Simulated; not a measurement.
# Single-point calculation, with input and output: Al₃Cu

The run: single-point calculation of Al₃Cu (4 atoms in the cell). Method and program: DFT, PBE, plane waves, PAW, no spin polarisation.

The structure was made by a generator, so it may or may not be a known phase. Figures and captions count atoms from 1; the log counts them from 0 in places.

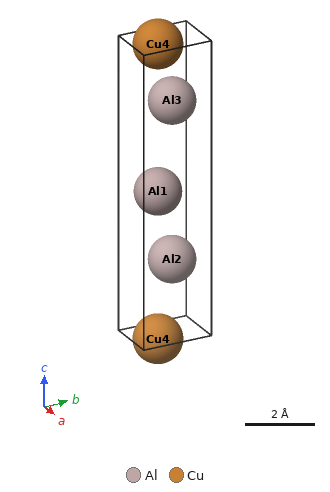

The structure as given in the input (spheres-only view of the cell of the calculation, seen slightly off an axis; atoms are numbered from 1 in the order of the input).

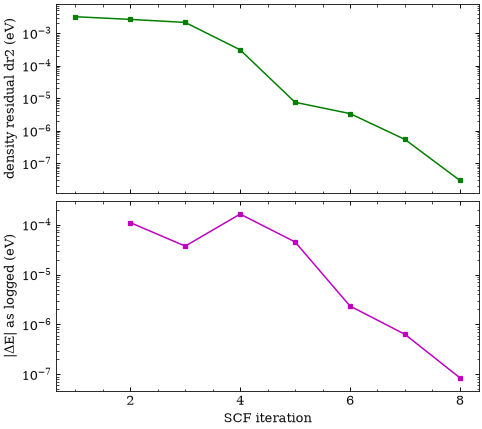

Convergence of the self-consistent field: density residual dr2 and size of the energy change against the SCF iteration. The residual falls at every step.

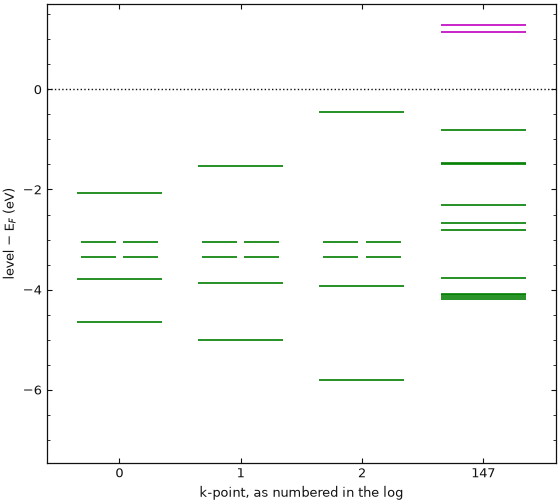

Kohn–Sham levels near the Fermi level (dotted) at the few k-points that the log prints; levels within 0.02 eV of each other stand side by side. The system is metallic on the full mesh.

The input and output of the run follow.

### Input file
```yaml
crystal:
  lattice:
    - [2.817254309, 0.0, 0.0]
    - [-1.4086271545, 2.4398138005, 0.0]
    - [0.0, 0.0, 8.8516003024]
  atoms:
    - { symbol: Al, position: [0.6666666667, 0.3333333333, 0.5] }
    - { symbol: Al, position: [0.3333333333, 0.6666666667, 0.2310363042] }
    - { symbol: Al, position: [0.3333333333, 0.6666666667, 0.7689636958] }
    - { symbol: Cu, position: [0.6666666667, 0.3333333333, 0.0] }
basis:
  ecutwfc: 420
  xc_grid: 4
kpoints:
  mp_grid: { grid: [18, 18, 6] }
hamiltonian:
  xc: pbe
scf:
  occupations: { method: gaussian, width: 0.1 }
output:
  forces: true
  eigenvalues: true
  stress: true
```

Launched with:
```bash
dft run input.yaml --threads 1 --pin off --max-ram 2560MiB --backend cpu --events-out ev --progress --plain --runs-dir out
```

### The program's output
```
Engine: dft, aarch64-unknown-linux-gnu
Pseudopotentials: kind: paw
Pseudopotential: Al, paw, valence charge 3, recommended cutoff 420 eV (normal), Al.paw
Pseudopotential: Cu, paw, valence charge 19, recommended cutoff 420 eV (normal), Cu.paw
Functional definition: PBE
  parameter kappa = 0.804
  parameter beta = 0.06672455060314922
  exchange = pbe_x(kappa = kappa, mu = beta*pi^2/3)
  correlation = pbe_c(beta = beta)
Crystal: 4 atoms, lattice volume = 60.842 Å³
Basis set: ecut = 420 eV, 1193 PW (Γ), exchange–correlation on 80×80×240 points (64 copies of the dense FFT grid, shifted against one another)
Bands: 18, of which v1, the nominal top of the filled ones, is band 14 counted from 1 (13 counted from 0)
Symmetry: 12 space group operations
Space group: P-6m2 (ITA 187), of the structure as read, at distance tolerance 3.9e-5 Å
k-points: 148 of 1944 (time reversal used)
Non-local potential: Al, projectors of the file, l = 0: 2, l = 1: 2, l = 2: 1
Non-local potential: Cu, projectors of the file, l = 0: 3, l = 1: 2, l = 2: 3, l = 3: 1
PAW form: soft (Blöchl's): semilocal exchange-correlation on the pseudo side does not see the compensation charge
PAW one-centre angular grid: Al, 110 points (default); XC on 64 Gauss nodes
PAW one-centre angular grid: Cu, 590 points (default); XC on 64 Gauss nodes
Initial density: superposition of atomic densities (neutral atoms: chi_scale 0, normalization atom), corrected by the library's trained network
Initial wavefunctions: pseudopotential atomic-orbital guess
Functional: x = pbe(κ = 0.804, μ = 0.2195149727645171), c = pbe(β = 0.06672455060314922)
SCF iter   1: F=—  HF=-8237.763716 eV  |F-HF|=—  |Δ(HF+E_count)|=         —  Δρ=1.61e-3  dr2=3.19e-3  ethr=1.77e-3  ⟨swp⟩=6.1  Hψ=14390  notcnv=0
preconditioner: auto → none  [metal: Δε(μ)=0.007 eV  Ē_g=7.117 eV  σ=0.100 eV  W_gap=0.04  n_scr=6 (ndim 8)  ℏωp=21.3 eV  f_vac=0.000  D(μ)=1.63/eV (n_scr^D=6)  sad-step TF]
SCF iter   2: F=—  HF=-8237.763825 eV  |F-HF|=—  |Δ(HF+E_count)|=   1.10e-4  Δρ=1.37e-3  dr2=2.64e-3  ethr=1.14e-5  ⟨swp⟩=1.7  Hψ=4065  notcnv=0
SCF iter   3: F=—  HF=-8237.763788 eV  |F-HF|=—  |Δ(HF+E_count)|=   3.72e-5  Δρ=7.42e-4  dr2=2.13e-3  ethr=9.44e-6  ⟨swp⟩=1.7  Hψ=2956  notcnv=0
SCF iter   4: F=—  HF=-8237.763625 eV  |F-HF|=—  |Δ(HF+E_count)|=   1.63e-4  Δρ=3.06e-4  dr2=3.07e-4  ethr=7.60e-6  ⟨swp⟩=1.7  Hψ=2885  notcnv=0
SCF iter   5: F=—  HF=-8237.763580 eV  |F-HF|=—  |Δ(HF+E_count)|=   4.51e-5  Δρ=9.68e-5  dr2=7.52e-6  ethr=1.09e-6  ⟨swp⟩=2.1  Hψ=3554  notcnv=0
SCF iter   6: F=—  HF=-8237.763582 eV  |F-HF|=—  |Δ(HF+E_count)|=   2.34e-6  Δρ=8.92e-5  dr2=3.39e-6  ethr=2.69e-8  ⟨swp⟩=2.0  Hψ=3829  notcnv=0
SCF iter   7: F=—  HF=-8237.763581 eV  |F-HF|=—  |Δ(HF+E_count)|=   6.34e-7  Δρ=3.48e-5  dr2=5.45e-7  ethr=1.21e-8  ⟨swp⟩=2.2  Hψ=3664  notcnv=0
SCF iter   8: F=-8237.763581 eV  HF=-8237.763581 eV  |F-HF|=3.12e-8  |Δ(HF+E_count)|=   8.53e-8  Δρ=8.20e-6  dr2=3.01e-8  ethr=3.57e-10  ⟨swp⟩=3.6  Hψ=10275  notcnv=0
SCF 1 converged in 8 iterations: F = -8237.763581 eV  dr2 = 3.01e-8
  greatest PAW one-centre occupation: 1.000 electrons in one spin orbital (limit 2), on the Cu atom at site 3 (counted from 0), in its partial waves of l = 0
SCF converged after 8 iterations
Free energy (F): -8237.763581 eV
Harris-Foulkes:  -8237.763581 eV  (|F-HF|=3.12e-8)
Internal energy: -8237.755351 eV  (E = F + TS)
E sigma→0 (E₀):  -8237.759466 eV
Entropy (-TS):   -0.008230 eV (-2.058 meV/atom)
Fermi energy:    9.804786 eV
--- Per-component energies (eV) ---
  E_band       = -455.340357
  E_kinetic    = 368.557915
  E_local      = -8390.339849  (includes V_loc(G=0)·N_el)
  E_nonlocal   = 420.205855
  E_hartree    = 3905.695786
  E_xc         = -208.959115
  E_vxc        = -202.689660  (∫ρ·V_xc dr)
  E_paw        = -3064.694924  (= ΣΔE_a)
  E_vpaw       = -462.484398  (= ΣTr[D̂ρ^β])
  E_aug_tail   = 0.000281  (compensation charges beyond the density's cutoff)
  E_ewald      = -1268.221300
  E_smearing   = -0.008230  (= −TS)
  E_closure    = -0.000000  (closes the sum)
  Σ components = -8237.763581   (vs F -8237.763581, Δ=0.00e0)
--- Forces (eV/Å), atoms counted from 1 ---
  atom   1  Al     0.00000000    -0.00000000     0.00000000
  atom   2  Al     0.00000000    -0.00000000     0.00016043
  atom   3  Al     0.00000000    -0.00000000    -0.00016043
  atom   4  Cu    -0.00000000     0.00000000     0.00000000
  max |Σ_I F_I| component: 9.19e-17 eV/Å
--- Stress (GPa, compression-positive) ---
        0.013701       0.000000       0.000000
       -0.000000       0.013701       0.000000
        0.000000       0.000000      -0.008305
  P = ⅓ Tr σ = 0.0064 GPa (0.064 kbar)
--- Band table (eV; the first three rows and the last of 148) ---
  k-point 0: bands = ["-103.4116", "-60.8881", "-60.7118", "-60.7118", "-1.2202", "0.4250", "1.0752", "5.1673", "6.0226", "6.4494", "6.4494", "6.7492", "6.7492", "7.7292", "15.0522", "16.2079", "21.2232", "21.2232"]
  k-point 1: bands = ["-103.4116", "-60.8881", "-60.7118", "-60.7118", "-1.1724", "0.1064", "1.4902", "4.7916", "5.9352", "6.4494", "6.4494", "6.7492", "6.7492", "8.2749", "13.9191", "17.3991", "21.2600", "21.2600"]
  k-point 2: bands = ["-103.4116", "-60.8881", "-60.7118", "-60.7118", "-1.0390", "-0.3026", "2.1846", "4.0035", "5.8847", "6.4494", "6.4494", "6.7492", "6.7492", "9.3438", "12.4755", "18.9987", "21.3489", "21.3489"]
  k-point 147: bands = ["-103.4093", "-60.8850", "-60.7293", "-60.7291", "5.6167", "5.6664", "5.6966", "5.7272", "6.0444", "7.0017", "7.1272", "7.4899", "8.3146", "8.3409", "8.9965", "10.9438", "11.0844", "11.5571"]
```

### Results in brief

| quantity | value |
| --- | --- |
| outcome | converged |
| space group (tolerance 0.01 Å) | P-6m2 (187) |
| electrons treated | 28 |
| free energy | −8237.7636 eV |
| Fermi energy | 9.805 eV |
| gap on the k-point mesh | none (metallic) |
| pressure | 0.01 GPa |
| largest force (length of the vector) | under 0.001 eV/Å |
| hardware | 1 thread of Arm Neoverse V1, 24 GiB of memory available, shared host |
| wall time | 16 s |
| peak memory | 0.49 GiB |

Settings chosen away from the usual ones: basis.xc_grid set to 4.
